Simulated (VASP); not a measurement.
# Band-edge properties of BaS

Wanted: where the band edges of BaS lie, how heavy the carriers are and how strain moves the gap. The start is a cell from a database of measured crystal structures.

Method: PBE; plane waves and PAW (Ba_sv, S), in the first sound run; inputs show where later runs differ, in VASP 6.6.1.

## (1) Starting point

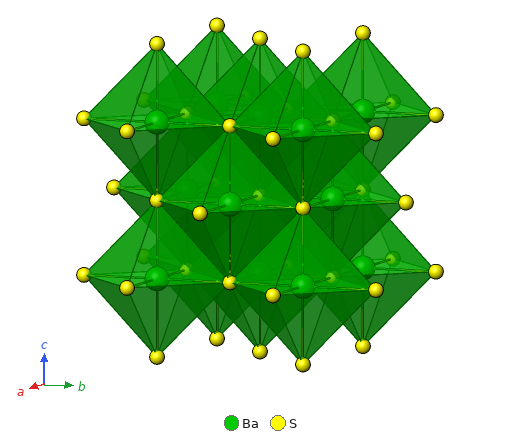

Start, viewed slightly off an axis; barium green, sulfur yellow. This picture shows the conventional cell, with its axes. Some periodic images of atoms are drawn too.

Structure file:

```xyz
2
Lattice="0.0000 3.1938 3.1938 3.1938 0.0000 3.1938 3.1938 3.1938 0.0000" Properties=species:S:1:pos:R:3 pbc="T T T"
Ba    0.0000    0.0000    0.0000
S     3.1938    3.1938    3.1938
```

## (2) Relaxation of the atoms

The cell is kept as given; the atoms are relaxed first, so that no residual force shifts the band edges.

File INCAR:

```
SYSTEM = BaS
PREC = Accurate
ENCUT = 400
EDIFF = 1E-06
NELM = 100
ISMEAR = 0
SIGMA = 0.02
LREAL = .FALSE.
ALGO = Normal
GGA = PE
NBANDS = 14
LORBIT = 11
LWAVE = .FALSE.
LCHARG = .FALSE.
KPAR = 4
IBRION = 2
NSW = 40
ISIF = 2
EDIFFG = -0.005
```

File POSCAR:

```
BaS
1.0
    0.0000000000      3.1937500000      3.1937500000
    3.1937500000      0.0000000000      3.1937500000
    3.1937500000      3.1937500000      0.0000000000
Ba S
1 1
Direct
    0.0000000000      0.0000000000      0.0000000000
    0.5000000000      0.5000000000      0.5000000000
```

File KPOINTS:

```
Automatic mesh
0
Gamma
8 8 8
0 0 0
```

The projector-augmented-wave data sets are Ba_sv and S (PBE family, release 64).

The run is started by

```bash
mpirun -np 4 vasp_std
```

The log of the run:

```text
[banner, memory and clock lines left out]
running    4 mpi-ranks, on    1 nodes
 distrk:  each k-point on    1 cores,    4 groups
 distr:  one band on    1 cores,    1 groups

 POSCAR found type information on POSCAR BaS
 POSCAR found :  2 types and       2 ions
 LDA part: xc-table for (Slater+PW92), standard interpolation
 POSCAR, INCAR and KPOINTS ok, starting setup
 FFT: planning ... GRIDC
 FFT: planning ... GRID_SOFT
 FFT: planning ... GRID
 WAVECAR not read
 entering main loop
       N       E                     dE             d eps       ncg     rms          rms(c)
DAV:   1     0.727888523647E+02    0.72789E+02   -0.58401E+03   812   0.800E+02
DAV:   2    -0.634723929608E+01   -0.79136E+02   -0.71924E+02  1100   0.162E+02
DAV:   3    -0.105758038225E+02   -0.42286E+01   -0.41879E+01  1076   0.394E+01
DAV:   4    -0.106624066615E+02   -0.86603E-01   -0.86560E-01  1016   0.611E+00
DAV:   5    -0.106653522721E+02   -0.29456E-02   -0.29456E-02  1126   0.956E-01    0.481E+00
DAV:   6    -0.101662455046E+02    0.49911E+00   -0.79799E-01   998   0.528E+00    0.333E+00
DAV:   7    -0.101691572086E+02   -0.29117E-02   -0.21403E-01  1060   0.255E+00    0.211E+00
DAV:   8    -0.101822473341E+02   -0.13090E-01   -0.25816E-02   910   0.110E+00    0.213E-01
DAV:   9    -0.101829846145E+02   -0.73728E-03   -0.41581E-03  1040   0.460E-01    0.146E-01
DAV:  10    -0.101838228514E+02   -0.83824E-03   -0.95505E-04   902   0.198E-01    0.425E-02
DAV:  11    -0.101839260061E+02   -0.10315E-03   -0.13431E-04   992   0.692E-02    0.163E-02
DAV:  12    -0.101839298981E+02   -0.38921E-05   -0.75379E-06   968   0.180E-02    0.541E-03
DAV:  13    -0.101839297404E+02    0.15772E-06   -0.41148E-07   762   0.413E-03
   1 F= -.10183930E+02 E0= -.10183930E+02  d E =-.101839E+02
 curvature:   0.00 expect dE= 0.000E+00 dE for cont linesearch  0.000E+00
 trial: gam= 0.00000 g(F)=  0.376E-64 g(S)=  0.000E+00 ort = 0.000E+00 (trialstep = 0.100E+01)
 search vector abs. value=  0.100E-09
 reached required accuracy - stopping structural energy minimisation
```

Elapsed: 3.4 s, on 4 MPI ranks of Intel Xeon 6975P-C (Granite Rapids), shared host; peak memory 0.64 GiB.

Lines that name or quote the potential files are left out of all logs, and their timing lines are given in words.

Parts of OUTCAR (step 2):

```text
ion  position               nearest neighbor table
   1  0.000  0.000  0.000-   2 3.19   2 3.19   2 3.19   2 3.19   2 3.19   2 3.19
   2  0.500  0.500  0.500-   1 3.19   1 3.19   1 3.19   1 3.19   1 3.19   1 3.19

  LATTYP: Found a face centered cubic cell.
 ALAT       =     6.3875000000

 Subroutine GETGRP returns: Found 48 space group operations
 (whereof 48 operations were pure point group operations)

The static configuration has the point symmetry O_h .

 Found     29 irreducible k-points:

   k-points           NKPTS =     29   k-points in BZ     NKDIM =     29   number of bands    NBANDS=     14

   dimension x,y,z NGX =    30 NGY =   30 NGZ =   30
   dimension x,y,z NGXF=    60 NGYF=   60 NGZF=   60

   ENCUT  =  400.0 eV  29.40 Ry    5.42 a.u.   7.37  7.37  7.37*2*pi/ulx,y,z

   NELECT =      16.0000    total number of electrons

 k-points in reciprocal lattice and weights: Automatic mesh
   0.00000000  0.00000000  0.00000000       0.002
   0.12500000  0.00000000  0.00000000       0.016
   0.25000000  0.00000000  0.00000000       0.016
   0.37500000  0.00000000  0.00000000       0.016
   0.50000000  0.00000000  0.00000000       0.008
   0.12500000  0.12500000  0.00000000       0.012
   0.25000000  0.12500000  0.00000000       0.047
   0.37500000  0.12500000  0.00000000       0.047
   0.50000000  0.12500000  0.00000000       0.047
[...]
-0.37500000  0.50000000  0.12500000       0.023
  -0.25000000  0.50000000  0.25000000       0.012

 average (electrostatic) potential at core
       1 -36.7256       2 -87.6784

 E-fermi :   1.5754

 k-point     1 :       0.0000    0.0000    0.0000
  band No.  band energies     occupation
    ...
      4      -9.6750      2.00000
      5      -8.9071      2.00000
      6       1.4540      2.00000
      7       1.4540      2.00000
      8       1.4540      2.00000
      9       5.0516      0.00000
     10       5.3222      0.00000
     11       5.3222      0.00000
     12       5.3222      0.00000
     13       6.2489      0.00000
    ...

 k-point     2 :       0.1250    0.0000    0.0000
  band No.  band energies     occupation
    ...
      4      -9.6807      2.00000
      5      -8.5902      2.00000
      6       1.0451      2.00000
      7       1.2437      2.00000
      8       1.2438      2.00000
      9       5.3187      0.00000
     10       5.5557      0.00000
     11       5.5557      0.00000
     12       5.6588      0.00000
     13       6.7034      0.00000
    ...

 k-point     3 :       0.2500    0.0000    0.0000
  band No.  band energies     occupation
    ...
      4      -9.6943      2.00000
      5      -8.1276      2.00000
      6       0.3059      2.00000
      7       0.8276      2.00000
      8       0.8276      2.00000
      9       5.5560      0.00000
     10       6.2082      0.00000
     11       6.2082      0.00000
     12       6.8384      0.00000
     13       7.8423      0.00000
    ...

  Total        0.5806537      0.5806537      0.5806537      0.0000000      0.0000000     -0.0000000
  in kB       14.2789098     14.2789098     14.2789098      0.0000000      0.0000000     -0.0000000
  external PRESSURE =      14.2789098 kB  Pullay stress =       0.0000000 kB

  energy-cutoff  :      400.00
  volume of cell :       65.15
      direct lattice vectors                 reciprocal lattice vectors
     0.000000000  3.193750000  3.193750000    -0.156555773  0.156555773  0.156555773
     3.193750000  0.000000000  3.193750000     0.156555773 -0.156555773  0.156555773
     3.193750000  3.193750000  0.000000000     0.156555773  0.156555773 -0.156555773

 POSITION                                       TOTAL-FORCE (eV/Angst)
 -----------------------------------------------------------------------------------
      0.00000      0.00000      0.00000         0.000000     -0.000000      0.000000
      3.19375      3.19375      3.19375        -0.000000      0.000000     -0.000000
 -----------------------------------------------------------------------------------
    total drift:                               -0.000000      0.000000      0.000000

  FREE ENERGIE OF THE ION-ELECTRON SYSTEM (eV)
  ---------------------------------------------------
  free  energy   TOTEN  =       -10.1839297404 eV

  energy  without entropy=      -10.1839297404  energy(sigma->0) =      -10.18392974

 reached required accuracy - stopping structural energy minimisation

 total charge
# of ion       s       p       d       tot
------------------------------------------
    1        2.011   5.620   0.278   7.908
    2        1.321   2.429   0.000   3.750
--------------------------------------------------
tot          3.332   8.048   0.278  11.657

[... 3 further parts left out ...]
```

CONTCAR:

```
BaS
   1.00000000000000
     0.0000000000000000    3.1937500000000001    3.1937500000000001
     3.1937500000000001    0.0000000000000000    3.1937500000000001
     3.1937500000000001    3.1937500000000001    0.0000000000000000
  Ba              S
     1     1
Direct
     0.0000000000000000    0.0000000000000000    0.0000000000000000
     0.5000000000000000    0.5000000000000000    0.5000000000000000
```

The gap is read on the k-mesh alone, so it is an upper bound where the band edges lie off the mesh. Harder data sets than Ba_sv exist (the GW ones), and pressures, volumes and forces can shift noticeably with them. The run keeps the 48 symmetry operations of its start, so it cannot find a distortion of lower symmetry.

The forces vanish from the start, and no atom moves.

Numbers from this step:

```
SCF cycles                     : 13
electrons                      : 16
bands                          : 14
irreducible k-points           : 29
symmetry operations            : 48
free energy (TOTEN)            : -10.18 eV
Fermi energy                   : 1.575 eV
pressure                       : 1.428 GPa
metallic                       : no
valence top at k               : 0, 0, 0
conduction bottom at k         : 0.5, 0.5, 0
least direct gap at k          : 0.5, 0.5, 0
gap on the k-mesh              : 2.107 eV
least direct gap on the k-mesh : 2.243 eV
```

## (3) Bands on a dense mesh

A dense even mesh and a path are solved together, since either alone can miss a band edge.

Changes to INCAR since step 2:

```diff
@@ -10,3 +10,3 @@
 GGA = PE
-NBANDS = 14
+NBANDS = 20
 LORBIT = 11
@@ -15,5 +15,2 @@
 KPAR = 4
-IBRION = 2
-NSW = 40
 ISIF = 2
-EDIFFG = -0.005
```

POSCAR is that of step 2.

File KPOINTS:

```
Automatic mesh
0
Gamma
12 12 12
0 0 0
```

File KPOINTS_OPT:

```
Line mode
24
Line-mode
Reciprocal
  0.00000000   0.00000000   0.00000000 GAMMA
  0.50000000   0.00000000   0.50000000 X

  0.50000000   0.00000000   0.50000000 X
  0.50000000   0.25000000   0.75000000 W

  0.50000000   0.25000000   0.75000000 W
  0.37500000   0.37500000   0.75000000 K

  0.37500000   0.37500000   0.75000000 K
  0.00000000   0.00000000   0.00000000 GAMMA

  0.00000000   0.00000000   0.00000000 GAMMA
  0.50000000   0.50000000   0.50000000 L

  0.50000000   0.50000000   0.50000000 L
  0.62500000   0.25000000   0.62500000 U

  0.62500000   0.25000000   0.62500000 U
  0.50000000   0.25000000   0.75000000 W

  0.50000000   0.25000000   0.75000000 W
  0.50000000   0.50000000   0.50000000 L

  0.50000000   0.50000000   0.50000000 L
  0.37500000   0.37500000   0.75000000 K

  0.62500000   0.25000000   0.62500000 U
  0.50000000   0.00000000   0.50000000 X
```

The run is started by

```bash
mpirun -np 4 vasp_std
```

The log of the run:

```text
[... set-up lines as in an earlier step ...]
 entering main loop
       N       E                     dE             d eps       ncg     rms          rms(c)
DAV:   1     0.650137976946E+02    0.65014E+02   -0.55409E+03  2880   0.562E+02
DAV:   2    -0.707939279412E+01   -0.72093E+02   -0.65837E+02  3784   0.131E+02
DAV:   3    -0.106070972210E+02   -0.35277E+01   -0.34979E+01  3784   0.271E+01
DAV:   4    -0.106638737144E+02   -0.56776E-01   -0.56747E-01  3640   0.345E+00
DAV:   5    -0.106653685564E+02   -0.14948E-02   -0.14948E-02  3556   0.479E-01    0.481E+00
DAV:   6    -0.101672256586E+02    0.49814E+00   -0.39171E-01  3272   0.370E+00    0.334E+00
DAV:   7    -0.101691451438E+02   -0.19195E-02   -0.16170E-01  3776   0.184E+00    0.206E+00
DAV:   8    -0.101845582806E+02   -0.15413E-01   -0.22339E-02  3332   0.892E-01    0.379E-01
DAV:   9    -0.101830561104E+02    0.15022E-02   -0.26043E-03  3312   0.300E-01    0.127E-01
DAV:  10    -0.101839273803E+02   -0.87127E-03   -0.11505E-03  3088   0.169E-01    0.231E-02
DAV:  11    -0.101839435650E+02   -0.16185E-04   -0.45685E-05  3656   0.332E-02    0.948E-03
DAV:  12    -0.101839461114E+02   -0.25464E-05   -0.40448E-06  3236   0.974E-03    0.577E-03
DAV:  13    -0.101839463731E+02   -0.26170E-06   -0.12649E-06  3176   0.535E-03
   1 F= -.10183946E+02 E0= -.10183946E+02  d E =-.978252E-16
 Start KPOINTS_OPT (optional k-point list driver)
k-point batch [1-72\240]
       N       E                     dE             ncg
DAV:   1    -0.335256795766E+04   -0.31114E+05     2880
DAV:   2    -0.841890238256E+04   -0.50663E+04     3764
DAV:   3    -0.866318335178E+04   -0.24428E+03     3848
DAV:   4    -0.866711677712E+04   -0.39334E+01     3548
DAV:   5    -0.866721766173E+04   -0.10088E+00     3600
DAV:   6    -0.866722068033E+04   -0.30186E-02     3576
DAV:   7    -0.866722078060E+04   -0.10026E-03     3524
DAV:   8    -0.866722078401E+04   -0.34122E-05     2424
DAV:   9    -0.866722078428E+04   -0.27281E-06     1924
[...]
k-point batch [217-240\240]
       N       E                     dE             ncg
DAV:   1     0.194363511790E+05   -0.12042E+05      960
DAV:   2     0.177861469797E+05   -0.16502E+04     1256
DAV:   3     0.177027468922E+05   -0.83400E+02     1252
DAV:   4     0.177014544076E+05   -0.12925E+01     1196
DAV:   5     0.177014220624E+05   -0.32345E-01     1200
DAV:   6     0.177014211227E+05   -0.93974E-03     1244
DAV:   7     0.177014210921E+05   -0.30517E-04     1168
DAV:   8     0.177014210911E+05   -0.10062E-05      856
DAV:   9     0.177014210910E+05   -0.93154E-07      704
```

It took 20 s on 4 MPI ranks; peak memory 0.9 GiB.

Parts of OUTCAR (step 3):

```text
The static configuration has the point symmetry O_h .

 Found     72 irreducible k-points:

   k-points           NKPTS =     72   k-points in BZ     NKDIM =     72   number of bands    NBANDS=     20

   NELECT =      16.0000    total number of electrons

 E-fermi :   1.5560

 k-point     1 :       0.0000    0.0000    0.0000
  band No.  band energies     occupation
    ...
      4      -9.6751      2.00000
      5      -8.9072      2.00000
      6       1.4539      2.00000
      7       1.4539      2.00000
      8       1.4539      2.00000
      9       5.0516      0.00000
     10       5.3221      0.00000
     11       5.3221      0.00000
     12       5.3221      0.00000
     13       6.2488      0.00000
    ...

 k-point     2 :       0.0833    0.0000    0.0000
  band No.  band energies     occupation
    ...
      4      -9.6777      2.00000
      5      -8.7402      2.00000
      6       1.2548      2.00000
      7       1.3541      2.00000
      8       1.3541      2.00000
      9       5.2663      0.00000
     10       5.3889      0.00000
     11       5.4273      0.00000
     12       5.4273      0.00000
     13       6.4569      0.00000
    ...

  Total        0.5819018      0.5819018      0.5819018     -0.0000000      0.0000000      0.0000000
  in kB       14.3096014     14.3096014     14.3096014     -0.0000000      0.0000000      0.0000000
  external PRESSURE =      14.3096014 kB  Pullay stress =       0.0000000 kB

 POSITION                                       TOTAL-FORCE (eV/Angst)
 -----------------------------------------------------------------------------------
      0.00000      0.00000      0.00000        -0.000000      0.000000      0.000000
      3.19375      3.19375      3.19375         0.000000     -0.000000     -0.000000
 -----------------------------------------------------------------------------------
    total drift:                               -0.000000      0.000000      0.000000

  FREE ENERGIE OF THE ION-ELECTRON SYSTEM (eV)
  ---------------------------------------------------
  free  energy   TOTEN  =       -10.1839463731 eV

  energy  without entropy=      -10.1839463731  energy(sigma->0) =      -10.18394637

[... 7 parts as in an earlier step ...]

[... 6 further parts left out ...]
```

This step gave:

```yaml
bands: 20
irreducible_k_points: 72
fermi_energy: 1.556 eV
pressure: 1.431 GPa
least_gap_on_mesh_and_path: 2.107 eV
least_direct_gap_on_mesh_and_path: 2.244 eV
```

The electronic bands at the labelled points (eV, zero at the valence-band top; v1 is the highest filled band, c1 the lowest empty one):

```
    point     v3     v2     v1    c1    c2    c3    c4
        Γ   0.00   0.00   0.00  3.60  3.87  3.87  3.87
        X  -0.52  -0.14  -0.14  2.11  5.94  6.03  7.49
        W  -1.12  -0.49  -0.49  4.29  4.29  6.30  6.88
        K  -0.95  -0.61  -0.54  3.29  5.96  6.60  6.76
        Γ   0.00   0.00   0.00  3.60  3.87  3.87  3.87
        L  -1.94  -1.09  -1.09  5.54  5.69  6.31  6.31
        U  -0.95  -0.61  -0.54  3.29  5.96  6.60  6.76
        W  -1.12  -0.49  -0.49  4.29  4.29  6.30  6.88
        L  -1.94  -1.09  -1.09  5.54  5.69  6.31  6.31
        K  -0.95  -0.61  -0.54  3.29  5.96  6.60  6.76
jump to U  -0.95  -0.61  -0.54  3.29  5.96  6.60  6.76
        X  -0.52  -0.14  -0.14  2.11  5.94  6.03  7.49
```

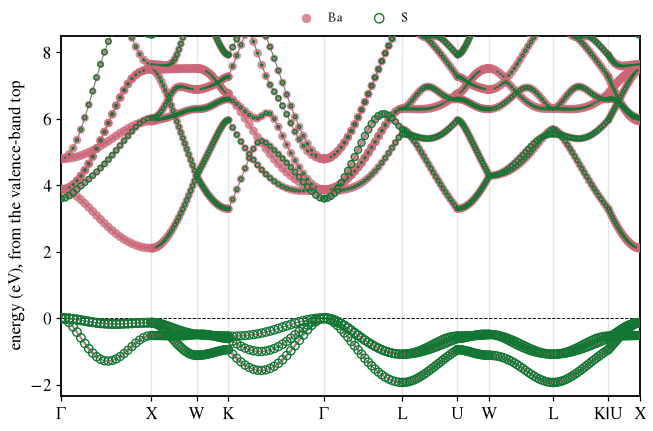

Electronic bands along the path; dots are coloured as in the legend, and their area grows with the weight.

The path shows an indirect gap of 2.11 eV (valence top at Γ, conduction bottom at X). The least direct gap is 2.24 eV.

[end of part 1 of 8]

[Lines on the potential files, build, host, timing and source positions are cut from VASP's logs without a mark.]

[Logs are printed without paths, hosts, clocks, repeated set-up lines and the standing remarks that a program may print on its own settings, such as how far it seeks lower states.]

[Hosts, paths, dates, database ids (printed as entryN), source tags and the programs' standing remarks are cut or masked in the printed files.]

[In band tables of VASP the shares of atoms and orbitals are scaled to a sum of 1 inside the atoms' spheres.]
